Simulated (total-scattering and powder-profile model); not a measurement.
# Preferred orientation in the powder pattern of PbBrF

PbBrF in the tetragonal space group P4/nmm, a = 4.180 Å and c = 7.590 Å. The lines were simulated for Cu Kα₁ and Kα₂ radiation, once for crystallites that point in all directions alike and once for a sample with a preferred orientation. Lines that stand closer than their width are drawn as one, and each pattern is scaled to its own strongest.

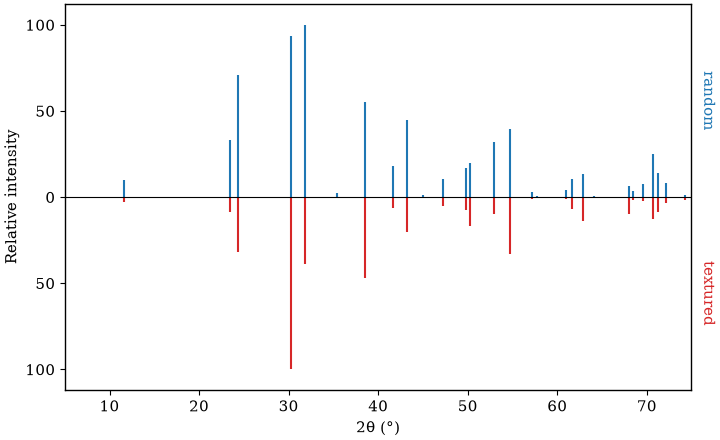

The clearest sign is the peak at 31.8°, (102): 100 % of the strongest in the random powder, 39 % in the textured one. The texture follows the March–Dollase function with parameter 0.5, under 1: crystallites lie mostly with (111) planes parallel to the sample's surface, as plates do, and reflections of planes near to them gain. Positions don't change, so such a pattern still fits the lattice but not the intensities that the structure alone would give.
